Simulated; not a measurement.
# Heat capacity of SrCl₂ from its phonons

SrCl₂ in the cubic space group Fm3̄m; a = 6.995 Å. The phonons behind the curve were computed with r²SCAN from displaced atoms in supercells that cover a 4 × 4 × 4 mesh of wavevectors (a plane-wave cutoff of 500 eV and 4 × 4 × 4 k-points for the unit cell), at the computed lattice constants.

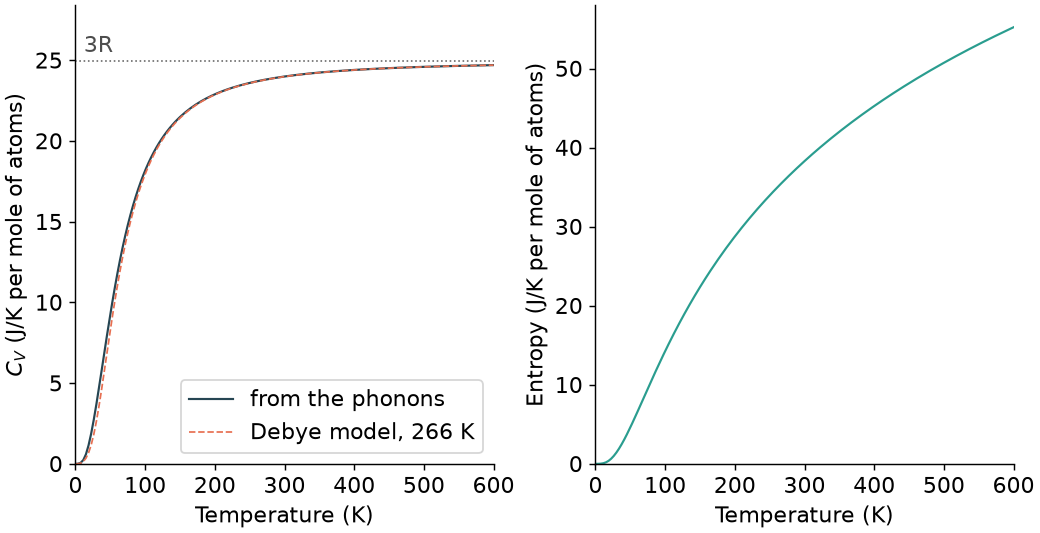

At 300 K the heat capacity is 24.0 J/K per mole of atoms, 96 % of the classical 3R = 24.9. Half of 3R is reached at 63 K and 90 % at 180 K. The highest phonon frequency is 227 cm⁻¹, which corresponds to 327 K: far below that temperature the stiffest modes are hardly excited. The dashed line is a Debye model with 266 K, taken from the second moment of the spectrum. It departs most near 38 K, where it is 1.2 J/K lower than the sum over the computed modes. The vibrational entropy at 300 K is 38.3 J/K per mole of atoms. The calculation is harmonic and at constant volume, so a measured heat capacity at constant pressure lies somewhat higher at high temperature.

Run time: 28 min on 4 threads of Arm Neoverse V1, shared host (finite-displacement phonons and thermal conductivity, r2SCAN, SrCl2, 3 atoms in the unit cell, k-mesh 4×4×4, cutoff 500 eV, q-mesh 4×4×4, third-order supercell 2×2×2, dense mesh 15×15×15).
